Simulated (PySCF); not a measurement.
# C₃H₇NO₂: NMR shifts at several levels of theory

How much do the NMR shifts of C₃H₇NO₂ (`CC(C)[N+](=O)[O-]`) depend on the level of theory, and what does each level cost?

Programs: PySCF 2.14.0, with density-fitted response routines of our own. Each step states its level of theory. These are calculated values for one molecule in the gas phase, unless marked as measured. Atoms are numbered from 0 throughout.

**Measured values to compare with.**

From Pretsch, Buehlmann, Badertscher, Structure Determination of Organic Compounds, 4th ed. (2009), for a solution: ¹³C shift of C1 against TMS 78.8 ppm; ¹³C shift of C0, C2 against TMS 20.8 ppm; ¹H shift of H9 against TMS 4.44 ppm; ¹H shift of H6, H7, H8, H10, H11, H12 against TMS 1.53 ppm.

The results are compared with them further down.

**1. Starting geometry**

13 atoms, charge 0, multiplicity 1; geometry from: GFN2-xTB. The atoms were then displaced at random by about 0.01 Å, so the start is not that level's minimum.

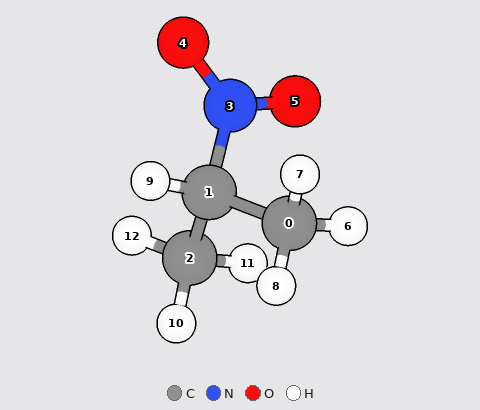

As it starts; carbon grey, nitrogen blue, oxygen red, hydrogen white, atoms numbered.

**2. Geometry optimisation at PBE0-D3(BJ)/def2-SVP**

The job: settings as JSON, then the geometry in Å.

```
{"job": {"xc": "PBE0", "basis": "def2-SVP", "d3": "d3bj", "grid": 1, "shake": 0.01, "kind": "geom"}, "charge": 0, "multiplicity": 1}
C     -0.907230    -1.069010     0.025040
C     -0.173490     0.220980    -0.345860
C      1.315660    -0.013030    -0.414870
N     -0.396900     1.240190     0.708910
O     -0.965520     2.259620     0.361820
O     -0.096990     0.968620     1.835150
H     -0.598560    -1.398900     0.998920
H     -1.984020    -0.854430     0.041300
H     -0.728050    -1.811710    -0.695250
H     -0.543350     0.651310    -1.268550
H      1.549370    -0.777200    -1.137430
H      1.701930    -0.345000     0.570600
H      1.832960     0.911690    -0.690100
```

On the command line:

```sh
OMP_NUM_THREADS=1 python probes_run.py task.json out
```

This one command runs all jobs of the session in turn.

Standard output:

```text
step   0  E = -323.05159973  max force = 0.043809
step   1  E = -323.05642175  max force = 0.010401
step   2  E = -323.05628878  max force = 0.009397
step   3  E = -323.05657839  max force = 0.008151
step   4  E = -323.05670230  max force = 0.005629
step   5  E = -323.05676822  max force = 0.000500
step   6  E = -323.05677082  max force = 0.000208
optimisation converged
```

Run time: 49 s. Hardware: 1 thread of Arm Neoverse V1, shared host; peak memory 0.5 GiB.

The steps of the relaxation: (the energy doesn't fall at every step)

```
step  energy from step 0 (eV)  largest force component (eV/Å)
   0                   0.0000                          2.2528
   1                  -0.1312                          0.5348
   2                  -0.1276                          0.4832
   3                  -0.1355                          0.4191
   4                  -0.1388                          0.2895
   5                  -0.1406                          0.0257
   6                  -0.1407                          0.0107
```

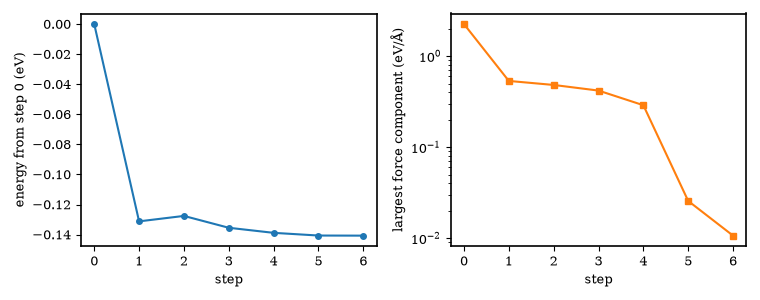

Energy and largest force along the relaxation.

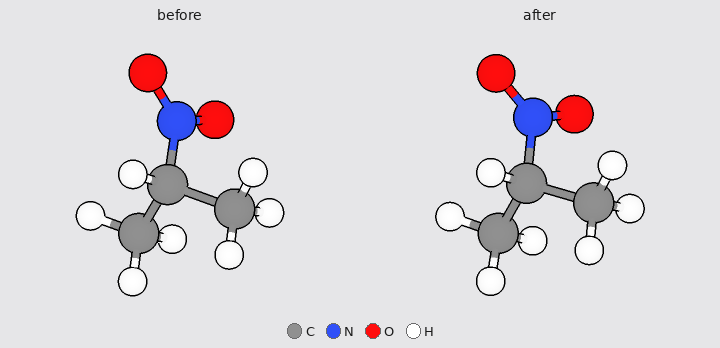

Before and after, at one scale.

Close pairs (by a distance rule), those that changed most:

```
  bond  before (Å)  after (Å)  change (Å)
 C0–H8       1.050      1.099      +0.049
 C1–N3       1.484      1.512      +0.028
 C0–H6       1.074      1.099      +0.025
C2–H10       1.077      1.099      +0.022
 C0–C1       1.530      1.515      -0.015
 C1–H9       1.083      1.098      +0.015
 N3–O5       1.197      1.209      +0.013
 N3–O4       1.218      1.208      -0.010
```

The final coordinates are the input of the step that follows.

```
                         at the end point                value
  point group (found at 0.08 Å tolerance)                   C1
rotational constants (GHz, main isotopes)  5.191, 2.959, 2.712
                        dipole moment (D)                 3.68
```

**3. Nuclear shieldings: WP04/pcSseg-1**

The job: settings as JSON, then the geometry in Å.

```
{"job": {"kind": "nmr", "xc": "WP04", "basis": "pcSseg-1", "pop": false}, "charge": 0, "multiplicity": 1}
C     -0.884266    -0.696468    -0.532429
C     -0.073310     0.524471    -0.914770
C      1.419875     0.264514    -0.989326
N     -0.303633     1.609335     0.113112
O     -0.672626     2.686401    -0.290226
O     -0.083197     1.324986     1.267775
H     -0.565744    -1.072376     0.449773
H     -1.959023    -0.467110    -0.491036
H     -0.731412    -1.487013    -1.281077
H     -0.440181     0.971664    -1.847896
H      1.623994    -0.488601    -1.763784
H      1.789682    -0.112532    -0.024944
H      1.970657     1.180776    -1.247044
```

Level: GIAO WP04/pcSseg-1 NMR shielding, non-relativistic, gas phase.

Standard output:

```text
coarse grid: 10832 points
cycle   1  E = -330.2724186819  dE =  9.911e-01  |g| = 1.420e+00  |ddm| = 3.194e+00
cycle   2  E = -329.4049950233  dE =  8.674e-01  |g| = 2.689e+00  |ddm| = 2.232e+00
cycle   3  E = -330.6078563695  dE = -1.203e+00  |g| = 2.536e-01  |ddm| = 1.590e+00
cycle   4  E = -330.6147756700  dE = -6.919e-03  |g| = 1.982e-01  |ddm| = 2.940e-01
cycle   5  E = -330.6185998764  dE = -3.824e-03  |g| = 1.470e-01  |ddm| = 1.853e-01
cycle   6  E = -330.6227306449  dE = -4.131e-03  |g| = 1.459e-02  |ddm| = 9.421e-02
cycle   7  E = -330.6227734936  dE = -4.285e-05  |g| = 3.711e-03  |ddm| = 1.219e-02
cycle   8  E = -330.6227762412  dE = -2.748e-06  |g| = 7.273e-04  |ddm| = 3.286e-03
final grid: 104640 points
cycle   9  E = -330.7043672621  dE = -3.643e-05  |g| = 1.174e-02  |ddm| = 2.719e-02
cycle  10  E = -330.7043037270  dE =  6.354e-05  |g| = 2.205e-02  |ddm| = 1.968e-02
cycle  11  E = -330.7043931141  dE = -8.939e-05  |g| = 2.693e-03  |ddm| = 1.282e-02
cycle  12  E = -330.7043945448  dE = -1.431e-06  |g| = 3.822e-04  |ddm| = 1.635e-03
cycle  13  E = -330.7043945243  dE =  2.053e-08  |g| = 5.178e-04  |ddm| = 5.500e-04
cycle  14  E = -330.7043945747  dE = -5.046e-08  |g| = 7.898e-05  |ddm| = 3.408e-04
cycle  15  E = -330.7043945759  dE = -1.210e-09  |g| = 2.083e-05  |ddm| = 6.367e-05
cycle  16  E = -330.7043945760  dE = -9.095e-11  |g| = 2.492e-06  |ddm| = 1.365e-05
converged SCF energy = -330.7043945760

GIAO shielding tensors (ppm)
atom      isotropic    diamagn.    paramagn.     s11        s22        s33       span
  0 C      149.417     248.707     -99.290    135.075    142.788    170.388     35.313
  1 C       87.394     249.635    -162.241     55.799     59.954    146.429     90.631
  2 C      148.003     247.623     -99.619    133.757    139.616    170.636     36.879
  3 N     -179.903     315.775    -495.678   -294.248   -278.391     32.931    327.179
  4 O     -375.016     398.908    -773.924   -777.794   -460.784    113.530    891.324
  5 O     -337.657     402.670    -740.326   -728.874   -468.734    184.638    913.513
  6 H       29.672      31.292      -1.619     26.545     28.573     33.897      7.352
  7 H       30.035      29.666       0.370     26.420     27.956     35.730      9.310
  8 H       30.537      29.960       0.576     27.290     28.540     35.780      8.490
  9 H       27.422      30.832      -3.410     25.790     26.436     30.040      4.249
 10 H       30.457      29.135       1.322     27.289     28.356     35.727      8.438
 11 H       29.837      30.602      -0.765     26.597     28.971     33.942      7.344
 12 H       29.932      28.281       1.651     26.308     28.028     35.460      9.152
```

Run time: 18 s. Hardware: 1 thread of Arm Neoverse V1, shared host; peak memory 0.68 GiB.

Shifts follow as δ = σ(reference) − σ, with reference shieldings (ppm) from runs at the same level and on the same kind of geometry: ¹H TMS 31.56, ¹³C TMS 172.4, ¹⁵N NH3 246.9, ¹⁷O H2O 317.5. The references are single molecules in the gas phase, so shifts against H2O, NH3, PH3, H3PO4 or CFCl3 are not on the usual liquid scales and can be off by tens of ppm. Atoms listed in one row are averaged.

```
                    atoms                        environment  σ (ppm)  δ (ppm)  measured
                       C1                 sp3 CH bonded to N     87.4     85.1      78.8
                   C0, C2                      methyl carbon    148.7     23.7      20.8
                       H9  hydrogen on an sp3 CH bonded to N    27.42     4.14      4.44
H6, H7, H8, H10, H11, H12        hydrogen on a methyl carbon    30.08     1.49      1.53
                       N3                     nitro nitrogen   -179.9    426.8         –
                   O4, O5                 oxygen bonded to N   -356.3    673.9         –
```

Measured values: solution, not stated per compound (mostly CDCl3 or CCl4); Pretsch, Buehlmann, Badertscher, Structure Determination of Organic Compounds, 4th ed. (2009), against TMS.

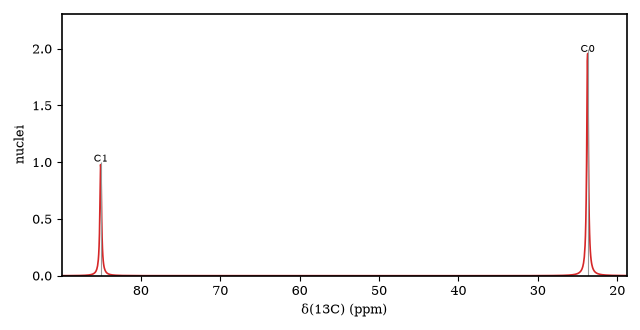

¹³C lines at the computed shifts, without couplings. Lines are broadened to a width of 0.25 ppm (Lorentzian).

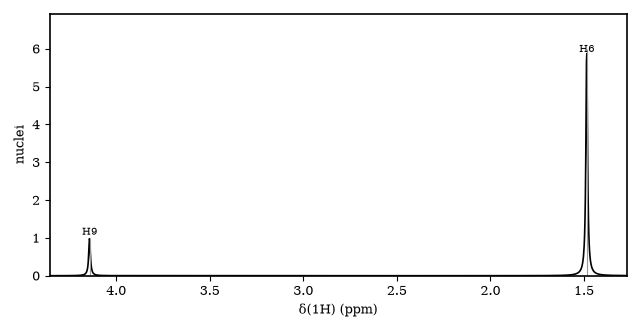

¹H lines at the computed shifts, without couplings. Lines are broadened to a width of 0.01 ppm (Lorentzian).

**4. Nuclear shieldings: B97-2/pcSseg-1**

Settings changed since step 3:

```diff
@@ -1,2 +1,2 @@
-{"job": {"kind": "nmr", "xc": "WP04", "basis": "pcSseg-1", "pop": false}, "charge": 0, "multiplicity": 1}
+{"job": {"kind": "nmr", "xc": "B97-2", "basis": "pcSseg-1", "pop": false}, "charge": 0, "multiplicity": 1}
 C     -0.884266    -0.696468    -0.532429
```

With the program's defaults for keys left out, this is: GIAO B97-2/pcSseg-1 NMR shielding, non-relativistic, gas phase.

Standard output:

```text
coarse grid: 10832 points
cycle   1  E = -323.2071804650  dE =  1.018e+00  |g| = 1.158e+00  |ddm| = 3.132e+00
cycle   2  E = -322.6857534258  dE =  5.214e-01  |g| = 2.144e+00  |ddm| = 1.748e+00
cycle   3  E = -323.4458811312  dE = -7.601e-01  |g| = 1.208e-01  |ddm| = 1.175e+00
cycle   4  E = -323.4475118449  dE = -1.631e-03  |g| = 9.054e-02  |ddm| = 1.475e-01
cycle   5  E = -323.4488283682  dE = -1.317e-03  |g| = 5.046e-02  |ddm| = 8.144e-02
cycle   6  E = -323.4493016314  dE = -4.733e-04  |g| = 8.471e-03  |ddm| = 3.595e-02
cycle   7  E = -323.4493156852  dE = -1.405e-05  |g| = 1.938e-03  |ddm| = 6.920e-03
cycle   8  E = -323.4493164241  dE = -7.389e-07  |g| = 3.450e-04  |ddm| = 1.833e-03
final grid: 104640 points
cycle   9  E = -323.5038196797  dE = -5.593e-05  |g| = 5.530e-03  |ddm| = 2.568e-02
cycle  10  E = -323.5038150890  dE =  4.591e-06  |g| = 7.596e-03  |ddm| = 9.080e-03
cycle  11  E = -323.5038246540  dE = -9.565e-06  |g| = 1.372e-03  |ddm| = 5.261e-03
cycle  12  E = -323.5038249969  dE = -3.429e-07  |g| = 2.865e-04  |ddm| = 9.637e-04
cycle  13  E = -323.5038250053  dE = -8.394e-09  |g| = 1.932e-04  |ddm| = 2.787e-04
cycle  14  E = -323.5038250119  dE = -6.598e-09  |g| = 7.067e-05  |ddm| = 1.574e-04
cycle  15  E = -323.5038250129  dE = -9.969e-10  |g| = 8.420e-06  |ddm| = 5.106e-05
converged SCF energy = -323.5038250129

GIAO shielding tensors (ppm)
atom      isotropic    diamagn.    paramagn.     s11        s22        s33       span
  0 C      161.745     247.527     -85.782    147.265    154.783    183.187     35.922
  1 C      104.270     248.075    -143.805     72.337     79.349    161.125     88.787
  2 C      160.378     246.660     -86.282    146.034    151.523    183.577     37.543
  3 N     -155.814     313.042    -468.856   -268.475   -251.328     52.362    320.837
  4 O     -338.291     397.085    -735.375   -720.207   -420.232    125.566    845.773
  5 O     -293.995     400.313    -694.308   -661.544   -426.986    206.546    868.090
  6 H       29.546      30.078      -0.532     26.290     28.295     34.053      7.764
  7 H       29.847      29.283       0.564     25.880     27.585     36.076     10.196
  8 H       30.380      29.602       0.778     26.869     28.225     36.045      9.177
  9 H       27.226      31.011      -3.785     25.398     26.065     30.215      4.817
 10 H       30.292      28.879       1.414     26.867     28.028     35.981      9.115
 11 H       29.700      29.503       0.197     26.319     28.695     34.086      7.767
 12 H       29.730      28.239       1.492     25.775     27.648     35.768      9.994
```

It took 16 s on 1 thread of Arm Neoverse V1, shared host; peak memory 0.71 GiB.

Key values: δ C1 79.4, C0 22.6, N3 418.7, O4 647.8, H9 4.15, H6 1.46 ppm (means over like atoms).

**5. Shielding tensors: BHandHLYP/pcSseg-1**

Settings changed since step 4:

```diff
@@ -1,2 +1,2 @@
-{"job": {"kind": "nmr", "xc": "B97-2", "basis": "pcSseg-1", "pop": false}, "charge": 0, "multiplicity": 1}
+{"job": {"kind": "nmr", "xc": "BHandHLYP", "basis": "pcSseg-1", "pop": false}, "charge": 0, "multiplicity": 1}
 C     -0.884266    -0.696468    -0.532429
```

Level: GIAO BHandHLYP/pcSseg-1 NMR shielding, non-relativistic, gas phase.

Standard output:

```text
coarse grid: 10832 points
cycle   1  E = -323.1357366512  dE =  1.180e+00  |g| = 1.131e+00  |ddm| = 3.092e+00
cycle   2  E = -322.9288015397  dE =  2.069e-01  |g| = 1.659e+00  |ddm| = 1.371e+00
cycle   3  E = -323.3683725388  dE = -4.396e-01  |g| = 5.389e-02  |ddm| = 8.220e-01
cycle   4  E = -323.3689283944  dE = -5.559e-04  |g| = 3.084e-02  |ddm| = 6.740e-02
cycle   5  E = -323.3691499335  dE = -2.215e-04  |g| = 8.061e-03  |ddm| = 2.741e-02
cycle   6  E = -323.3691603066  dE = -1.037e-05  |g| = 5.148e-03  |ddm| = 8.246e-03
cycle   7  E = -323.3691651091  dE = -4.802e-06  |g| = 1.481e-03  |ddm| = 4.036e-03
final grid: 104640 points
cycle   8  E = -323.4135051076  dE = -1.148e-05  |g| = 4.330e-03  |ddm| = 1.040e-02
cycle   9  E = -323.4135022053  dE =  2.902e-06  |g| = 6.047e-03  |ddm| = 6.746e-03
cycle  10  E = -323.4135089548  dE = -6.750e-06  |g| = 1.026e-03  |ddm| = 4.026e-03
cycle  11  E = -323.4135091542  dE = -1.994e-07  |g| = 1.891e-04  |ddm| = 7.307e-04
cycle  12  E = -323.4135091598  dE = -5.612e-09  |g| = 1.260e-04  |ddm| = 1.780e-04
cycle  13  E = -323.4135091626  dE = -2.763e-09  |g| = 1.448e-05  |ddm| = 7.296e-05
cycle  14  E = -323.4135091627  dE = -7.844e-11  |g| = 7.668e-06  |ddm| = 2.000e-05
converged SCF energy = -323.4135091627

GIAO shielding tensors (ppm)
atom      isotropic    diamagn.    paramagn.     s11        s22        s33       span
  0 C      162.442     246.645     -84.203    147.843    155.958    183.523     35.680
  1 C      103.574     246.962    -143.388     71.667     76.373    162.683     91.016
  2 C      161.161     245.783     -84.622    146.653    152.737    184.093     37.440
  3 N     -200.085     312.927    -513.012   -335.750   -326.665     62.159    397.910
  4 O     -369.069     397.456    -766.525   -767.317   -474.982    135.092    902.409
  5 O     -322.036     400.596    -722.632   -701.517   -477.712    213.120    914.637
  6 H       29.512      29.951      -0.439     26.067     28.225     34.244      8.177
  7 H       29.928      29.201       0.727     25.830     27.598     36.357     10.527
  8 H       30.439      29.570       0.870     26.844     28.209     36.266      9.422
  9 H       27.280      30.818      -3.538     25.392     26.091     30.356      4.964
 10 H       30.357      28.842       1.515     26.849     28.016     36.207      9.358
 11 H       29.699      29.377       0.322     26.137     28.661     34.300      8.163
 12 H       29.822      28.172       1.651     25.717     27.682     36.068     10.351
```

Wall time 14 s (1 thread of Arm Neoverse V1, shared host); peak memory 0.68 GiB.

Key values: δ C1 80.4, C0 22.2, N3 465.1, O4 680.3, H9 4.16, H6 1.48 ppm (means over like atoms).

**6. Shielding tensors: CAM-B3LYP/pcSseg-1**

Settings changed since step 5:

```diff
@@ -1,2 +1,2 @@
-{"job": {"kind": "nmr", "xc": "BHandHLYP", "basis": "pcSseg-1", "pop": false}, "charge": 0, "multiplicity": 1}
+{"job": {"kind": "nmr", "xc": "CAM-B3LYP", "basis": "pcSseg-1", "pop": false}, "charge": 0, "multiplicity": 1}
 C     -0.884266    -0.696468    -0.532429
```

Method: GIAO CAM-B3LYP/pcSseg-1 NMR shielding, non-relativistic, gas phase.

Standard output:

```text
coarse grid: 10832 points
cycle   1  E = -323.1439116702  dE =  1.168e+00  |g| = 1.213e+00  |ddm| = 3.098e+00
cycle   2  E = -322.8167560232  dE =  3.272e-01  |g| = 1.943e+00  |ddm| = 1.548e+00
cycle   3  E = -323.4059175387  dE = -5.892e-01  |g| = 7.654e-02  |ddm| = 9.334e-01
cycle   4  E = -323.4067931879  dE = -8.756e-04  |g| = 4.021e-02  |ddm| = 7.555e-02
cycle   5  E = -323.4071268955  dE = -3.337e-04  |g| = 1.275e-02  |ddm| = 3.186e-02
cycle   6  E = -323.4071477122  dE = -2.082e-05  |g| = 7.860e-03  |ddm| = 1.131e-02
cycle   7  E = -323.4071590501  dE = -1.134e-05  |g| = 1.492e-03  |ddm| = 5.398e-03
cycle   8  E = -323.4071596103  dE = -5.602e-07  |g| = 5.517e-04  |ddm| = 1.949e-03
final grid: 104640 points
cycle   9  E = -323.4761031396  dE = -2.028e-05  |g| = 4.264e-03  |ddm| = 1.178e-02
cycle  10  E = -323.4761014308  dE =  1.709e-06  |g| = 5.514e-03  |ddm| = 5.933e-03
cycle  11  E = -323.4761069309  dE = -5.500e-06  |g| = 6.532e-04  |ddm| = 3.130e-03
cycle  12  E = -323.4761070091  dE = -7.821e-08  |g| = 1.617e-04  |ddm| = 4.224e-04
cycle  13  E = -323.4761070146  dE = -5.488e-09  |g| = 3.665e-05  |ddm| = 1.410e-04
cycle  14  E = -323.4761070149  dE = -2.883e-10  |g| = 1.556e-05  |ddm| = 3.787e-05
converged SCF energy = -323.4761070149

GIAO shielding tensors (ppm)
atom      isotropic    diamagn.    paramagn.     s11        s22        s33       span
  0 C      160.665     246.670     -86.004    145.467    153.505    183.024     37.558
  1 C      100.133     247.374    -147.241     65.600     73.739    161.060     95.460
  2 C      159.338     245.785     -86.446    144.219    150.186    183.610     39.391
  3 N     -178.044     313.160    -491.204   -300.027   -286.180     52.074    352.101
  4 O     -355.732     398.171    -753.903   -749.778   -443.826    126.408    876.186
  5 O     -308.492     401.488    -709.980   -685.531   -448.348    208.404    893.934
  6 H       29.459      30.056      -0.597     26.149     28.217     34.009      7.859
  7 H       29.819      29.215       0.604     25.803     27.550     36.104     10.300
  8 H       30.334      29.539       0.795     26.803     28.172     36.027      9.223
  9 H       27.172      30.892      -3.720     25.310     26.026     30.180      4.870
 10 H       30.246      28.820       1.426     26.800     27.975     35.963      9.164
 11 H       29.624      29.479       0.145     26.193     28.640     34.040      7.848
 12 H       29.704      28.168       1.536     25.696     27.615     35.801     10.105
```

Wall time 17 s (1 thread of Arm Neoverse V1, shared host); peak memory 0.7 GiB.

This run: δ C1 82.3, C0 22.4, N3 445.3, O4 670.7, H9 4.16, H6 1.46 ppm (means over like atoms).

**7. Shielding tensors: wB97X-D/pcSseg-1**

Settings changed since step 6:

```diff
@@ -1,2 +1,2 @@
-{"job": {"kind": "nmr", "xc": "CAM-B3LYP", "basis": "pcSseg-1", "pop": false}, "charge": 0, "multiplicity": 1}
+{"job": {"kind": "nmr", "xc": "wB97X-D", "basis": "pcSseg-1", "pop": false}, "charge": 0, "multiplicity": 1}
 C     -0.884266    -0.696468    -0.532429
```

With the program's defaults for keys left out, this is: GIAO wB97X-D/pcSseg-1 NMR shielding, non-relativistic, gas phase.

Standard output:

```text
coarse grid: 10832 points
cycle   1  E = -323.1871254522  dE =  1.196e+00  |g| = 1.206e+00  |ddm| = 3.091e+00
cycle   2  E = -322.9459297875  dE =  2.412e-01  |g| = 1.794e+00  |ddm| = 1.481e+00
cycle   3  E = -323.4496487557  dE = -5.037e-01  |g| = 6.488e-02  |ddm| = 8.559e-01
cycle   4  E = -323.4503980384  dE = -7.493e-04  |g| = 2.811e-02  |ddm| = 6.196e-02
cycle   5  E = -323.4505651370  dE = -1.671e-04  |g| = 9.398e-03  |ddm| = 2.353e-02
cycle   6  E = -323.4505795729  dE = -1.444e-05  |g| = 6.268e-03  |ddm| = 9.283e-03
cycle   7  E = -323.4505868835  dE = -7.311e-06  |g| = 1.623e-03  |ddm| = 4.658e-03
final grid: 104640 points
cycle   8  E = -323.5081646354  dE = -1.335e-04  |g| = 5.659e-03  |ddm| = 3.434e-02
cycle   9  E = -323.5081622193  dE =  2.416e-06  |g| = 7.641e-03  |ddm| = 9.344e-03
cycle  10  E = -323.5081722016  dE = -9.982e-06  |g| = 1.160e-03  |ddm| = 4.397e-03
cycle  11  E = -323.5081723900  dE = -1.884e-07  |g| = 6.885e-04  |ddm| = 1.108e-03
cycle  12  E = -323.5081724757  dE = -8.577e-08  |g| = 2.599e-04  |ddm| = 5.968e-04
cycle  13  E = -323.5081724887  dE = -1.296e-08  |g| = 3.535e-05  |ddm| = 1.914e-04
cycle  14  E = -323.5081724897  dE = -1.005e-09  |g| = 1.716e-05  |ddm| = 8.060e-05
cycle  15  E = -323.5081724900  dE = -2.567e-10  |g| = 6.654e-06  |ddm| = 3.655e-05
converged SCF energy = -323.5081724900

GIAO shielding tensors (ppm)
atom      isotropic    diamagn.    paramagn.     s11        s22        s33       span
  0 C      162.612     247.562     -84.950    147.953    155.824    184.060     36.107
  1 C      103.710     248.124    -144.415     70.101     77.487    163.541     93.440
  2 C      161.333     246.704     -85.371    146.787    152.680    184.533     37.746
  3 N     -170.129     313.333    -483.462   -289.369   -274.522     53.504    342.872
  4 O     -350.583     397.674    -748.257   -741.357   -438.251    127.858    869.215
  5 O     -305.484     400.752    -706.236   -678.747   -444.167    206.461    885.208
  6 H       29.521      30.063      -0.542     26.164     28.256     34.143      7.980
  7 H       29.867      29.281       0.587     25.816     27.566     36.220     10.404
  8 H       30.391      29.629       0.761     26.821     28.182     36.169      9.348
  9 H       27.259      31.041      -3.781     25.405     26.094     30.279      4.874
 10 H       30.306      28.899       1.407     26.820     27.987     36.110      9.290
 11 H       29.685      29.481       0.204     26.202     28.673     34.181      7.979
 12 H       29.755      28.249       1.506     25.708     27.634     35.923     10.215
```

It took 19 s on 1 thread of Arm Neoverse V1, shared host; peak memory 0.75 GiB.

Key values: δ C1 80.8, C0 22.6, N3 434.1, O4 661.2, H9 4.12, H6 1.46 ppm (means over like atoms).

[end of part 1 of 2]
